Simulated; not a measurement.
**C2H5ClGa radical: reading failed and doubtful runs**

Aim: try 3 inputs for C2H5ClGa radical as typed, read how each ends, and find what has to change.

The runs use an electronic-structure code, Gaussian basis; the settings change from run to run.

## Step 1: The geometry

An earlier PBE0-D4 in a triple-zeta def2 set relaxation fixed the geometry.

SMILES `[CH2][Ga]([CH3])[Cl]`, 9 atoms, charge 0, spin multiplicity 2.

Atoms are counted from 1 here; the program's logs count them from 0.

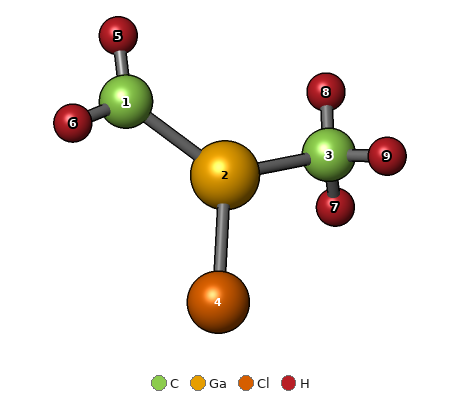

The structure; carbon green, gallium amber, chlorine orange, hydrogen red; atoms are numbered from 1 in the order of the file.

## Step 2: Input 1

The input, in.yaml:

```yaml
crystal:
  periodic: [true, true, true]
  atoms:
    - {symbol: C, position_ang: [-1.109938, 1.350917, -0.903561]}
    - {symbol: Ga, position_ang: [-0.475989, -0.181541, 0.074318]}
    - {symbol: C, position_ang: [1.332323, -0.751660, 0.534596]}
    - {symbol: Cl, position_ang: [-2.070528, -1.470935, 0.773541]}
    - {symbol: H, position_ang: [-0.452920, 2.105217, -1.328023]}
    - {symbol: H, position_ang: [-2.167951, 1.526778, -1.073599]}
    - {symbol: H, position_ang: [1.492292, -1.776287, 0.193551]}
    - {symbol: H, position_ang: [2.089891, -0.104343, 0.091779]}
    - {symbol: H, position_ang: [1.451322, -0.744346, 1.620300]}
basis:
  gaussian: {orbitals: STO-3G}
magnetization: {spin_polarized: true, initial_magnetization: 1}
hamiltonian: {xc: {name: PBE0}, dispersion: d3bj}
output: {forces: true}
```

Launch:

```sh
$ dft run in.yaml --threads 4 --pin off --events-out ev --progress --plain --max-ram 10444MiB
```

The log of the run:

```text
Error: YAML parse error: error: line 2 column 3: crystal: missing field `lattice` (a structure is typed as `lattice` and `atoms`, a molecule's as `atoms` in Å alone, or read from a run's directory, `checkpoint`)
 --> <input>:2:3
  |
1 | crystal:
2 |   periodic: [true, true, true]
  |   ^ crystal: missing field `lattice` (a structure is typed as `lattice` and `atoms`, a molecule's as `atoms` in Å alone, or read from a run's directory, `checkpoint`)
3 |   atoms:
4 |     - {symbol: C, position_ang: [-1.109938, 1.350917, -0.903561]}
  |
```

It took 0.05 s on 4 threads of Intel Xeon 6975P-C, shared host.

Diagnosis: Refused before any calculation. The molecule is marked periodic without a cell. Fix: set periodic to false, or give a lattice.

## Step 3: Input 2

The input, in.yaml:

```yaml
crystal:
  periodic: [false, false, false]
  atoms:
    - {symbol: C, position_ang: [-1.109938, 1.350917, -0.903561]}
    - {symbol: Ga, position_ang: [-0.475989, -0.181541, 0.074318]}
    - {symbol: C, position_ang: [1.332323, -0.751660, 0.534596]}
    - {symbol: Cl, position_ang: [-2.070528, -1.470935, 0.773541]}
    - {symbol: H, position_ang: [-0.452920, 2.105217, -1.328023]}
    - {symbol: H, position_ang: [-2.167951, 1.526778, -1.073599]}
    - {symbol: H, position_ang: [1.492292, -1.776287, 0.193551]}
    - {symbol: H, position_ang: [2.089891, -0.104343, 0.091779]}
    - {symbol: H, position_ang: [1.451322, -0.744346, 1.620300]}
basis:
  gaussian: {orbitals: def2-mTZVPP}
magnetization: {spin_polarized: true, initial_magnetization: 2}
hamiltonian: {xc: {name: HSE06}, dispersion: d3bjatm}
scf: {lower_state_search: off}
output: {forces: true}
```

The command is unchanged.

The log of the run:

```text
Error: a molecule whose nuclei and cores have a total charge of 65 cannot have a net charge of 0 together with 2 unpaired electrons
```

Run time: 0.05 s. Hardware: 4 threads of Intel Xeon 6975P-C, shared host.

Diagnosis: The program refused the input. The number of unpaired electrons doesn't fit the electron count. Cure: make charge and initial_magnetization agree: an even electron count takes an even number of unpaired electrons.

## Step 4: Input 3

The input, in.yaml:

```yaml
crystal:
  periodic: [false, false, false]
  atoms:
    - {symbol: C, position_ang: [-1.109938, 1.350917, -0.903561]}
    - {symbol: Ga, position_ang: [-0.475989, -0.181541, 0.074318]}
    - {symbol: C, position_ang: [1.332323, -0.751660, 0.534596]}
    - {symbol: Cl, position_ang: [-2.070528, -1.470935, 0.773541]}
    - {symbol: H, position_ang: [-0.452920, 2.105217, -1.328023]}
    - {symbol: H, position_ang: [-2.167951, 1.526778, -1.073599]}
    - {symbol: H, position_ang: [1.492292, -1.776287, 0.193551]}
    - {symbol: H, position_ang: [2.089891, -0.104343, 0.091779]}
    - {symbol: H, position_ang: [1.451322, -0.744346, 1.620300]}
basis:
  gaussian: {orbitals: 6-31G, final_grid: {core_spheres: 1, valence_spheres: 1, degree: 3}}
magnetization: {spin_polarized: true, initial_magnetization: 1}
hamiltonian: {xc: {name: PBE}}
accuracy: high
```

The command is unchanged.

The log of the run (excerpt; [...] marks lines left out):

```text
Functional definition: PBE
  name "PBE"
  cite "Perdew, Burke & Ernzerhof, Phys. Rev. Lett. 77, 3865 (1996) doi:10.1103/PhysRevLett.77.3865"
  parent pbe
[...]
1575 factors; integrals over basis functions are off by at most 7.1e-9 eV
[...]
mean field -67101.74118735 eV, -2465.9435054413 hartree, gradient 5.5e-8 eV, S^2 0.750393; 10 other end points of the search recorded, 0 dependent functions left out
reference -67101.74119940 eV, -2465.9435058843 hartree; 33, 32 occupied and 37, 38 virtual orbitals, 1575 factors
Total energy: -67101.74119940 eV, -2465.9435058843 hartree
```

It took 3.9 s on 4 threads of Intel Xeon 6975P-C, shared host.

Diagnosis: The run converged, but a converged run isn't a right one. The integration grid is far too coarse. Its energy carries the error of the grid. Fix: drop final_grid and take the default grid.

## Step 5: Summary

| input | level | ended | cause | time |
| --- | --- | --- | --- | --- |
| 1 | PBE0/STO-3G | refused | the molecule is marked periodic without a cell | 0.05 s |
| 2 | HSE06/def2-mTZVPP | refused | the number of unpaired electrons doesn't fit the electron count | 0.05 s |
| 3 | PBE/6-31G | converged | the integration grid is far too coarse | 3.9 s |

**Reading.** 2 refused, 1 converged. A refusal costs next to no computing time. The dangerous case is the input that converges on a wrong geometry, charge, spin, basis or grid: often only a look at the input shows it.
